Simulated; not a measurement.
# Single-point calculation, with input and output: CH₇AlN₂

- system: CH₇AlN₂
- method: RKS PBE0-D4/def2-TZVPP

The geometry is the reactant side of a reaction. The reaction was set up to form N2–H5 and to break Al1–N2 and N3–H5 (atoms counted from 1 in the order of the input); sticks are drawn by distance alone. The geometry comes from this level: PBE0-D4/def2-TZVP.

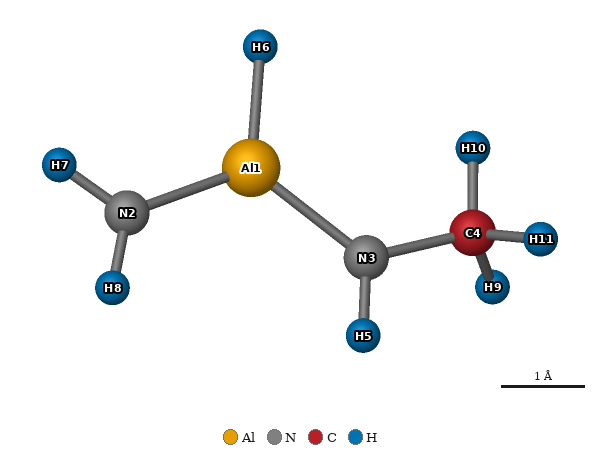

Figure 1. The structure (ball-and-stick view, seen at a tilt; atoms are numbered from 1 in the order of the input). Sticks mark near contacts. Bond lengths as drawn: Al–H 1.58 Å, Al–N 1.77 Å, C–H 1.09 to 1.10 Å, C–N 1.45 Å and H–N 1.01 Å.

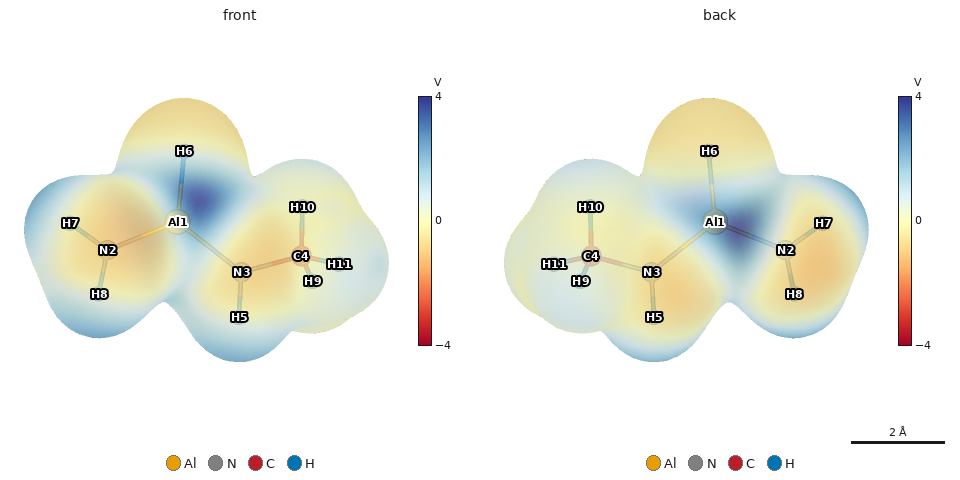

Figure 2. The electrostatic potential painted on the density surface at 0.004 e/bohr³, seen at a tilt and from behind; red is negative and blue positive.

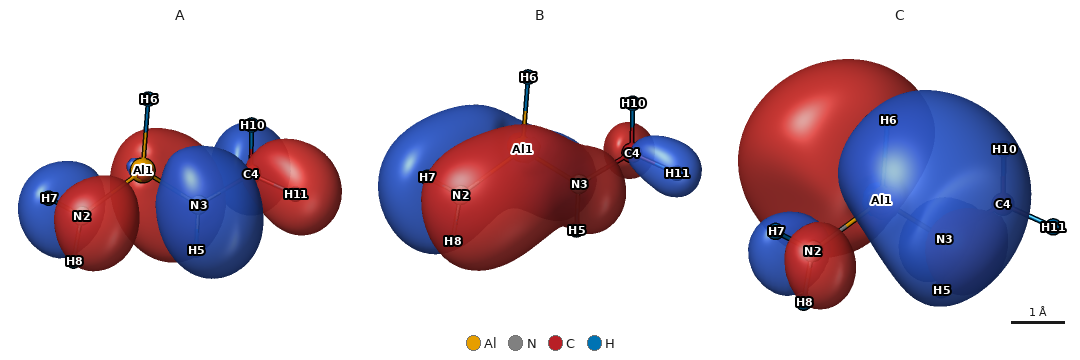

Figure 3. Three frontier orbitals at ±0.06 Å⁻³ᐟ² (blue and red are the two phases). B is the HOMO−1 (−7.42 eV). A is the HOMO (−6.44 eV). It lies mainly on N3 (50 %), N2 (10 %), Al1 (10 %) and C4 (10 %). C is the LUMO (0.41 eV). It lies mainly on Al1 (70 %) and H6 (10 %). The HOMO–LUMO gap is 6.85 eV between the orbital energies.

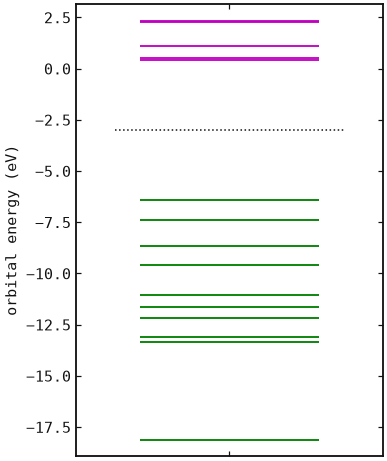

Figure 4. Orbital energies near the frontier; the dotted line parts filled from empty levels, and levels within 0.02 eV of each other stand side by side. Highest filled −6.44 eV, lowest empty 0.41 eV, 6.85 eV apart.

These pictures come from the run below.

## Input
```yaml
crystal:
  periodic: [false, false, false]
  atoms:
    - {symbol: Al, position_ang: [0.373976, -0.646406, 0.697899]}
    - {symbol: N, position_ang: [1.893362, -1.531576, 0.493928]}
    - {symbol: N, position_ang: [-0.199799, 0.454292, -0.565158]}
    - {symbol: C, position_ang: [-1.412873, 1.242262, -0.541706]}
    - {symbol: H, position_ang: [0.323746, 0.594785, -1.415583]}
    - {symbol: H, position_ang: [-0.485099, -0.831341, 2.011789]}
    - {symbol: H, position_ang: [2.260166, -2.167786, 1.182482]}
    - {symbol: H, position_ang: [2.512838, -1.486130, -0.297862]}
    - {symbol: H, position_ang: [-2.097288, 0.986887, -1.360348]}
    - {symbol: H, position_ang: [-1.952821, 1.064744, 0.392336]}
    - {symbol: H, position_ang: [-1.216409, 2.320271, -0.597676]}
basis:
  gaussian: {orbitals: def2-TZVPP}
hamiltonian: {xc: pbe0, dispersion: d4}
output: {orbitals: {seedname: orbitals}}
```

Command:
```bash
dft run in.yaml --threads 4 --pin off --events-out ev --progress --plain --max-ram 9574MiB
```

## Output
```
Functional definition: PBE0
  name "PBE0"
  cite "Adamo & Barone, J. Chem. Phys. 110, 6158 (1999) doi:10.1063/1.478522"
  cite "Perdew, Burke & Ernzerhof, Phys. Rev. Lett. 77, 3865 (1996) doi:10.1103/PhysRevLett.77.3865"
  parent pbe
  parameter a = 0.25
  parameter kappa = 0.804
  parameter beta = 0.06672455060314922
  exchange = (1 - a)*pbe_x(kappa = kappa, mu = beta*pi^2/3) + a*exact_x
  correlation = pbe_c(beta = beta)
1203 factors; their error is unknown
mean field evaluation 1: about -10709.2665 eV, gradient 8.6e1 eV
mean field evaluation 2: about -10688.9870 eV, gradient 1.2e2 eV
mean field evaluation 4: about -10723.5722 eV, gradient 7.2e0 eV
mean field evaluation 8: about -10723.6839 eV, gradient 4.0e-1 eV
mean field -10723.68411019 eV, -394.0881222752 hartree, gradient 5.0e-5 eV, S^2 0.000000; 0 other end points of the search recorded, 0 dependent functions left out
reference -10723.68414605 eV, -394.0881235933 hartree; 20, 20 occupied and 213, 213 virtual orbitals, 1203 factors
Total energy: -10723.83053292 eV, -394.0935032114 hartree
```

## Key numbers

| quantity | value |
| --- | --- |
| outcome | converged |
| total energy | −10723.8305 eV |
| mean-field energy | −10723.6841 eV |
| dispersion energy | −0.1464 eV |
| SCF solution under orbital rotations | stable |
| HOMO | −6.44 eV |
| LUMO | 0.41 eV |
| hardware | 4 threads of Arm Neoverse V1, 23 GiB of memory available, shared host |
| wall time | 1.9 s (CPU time 6.6 s) |
| peak memory | 0.49 GiB |
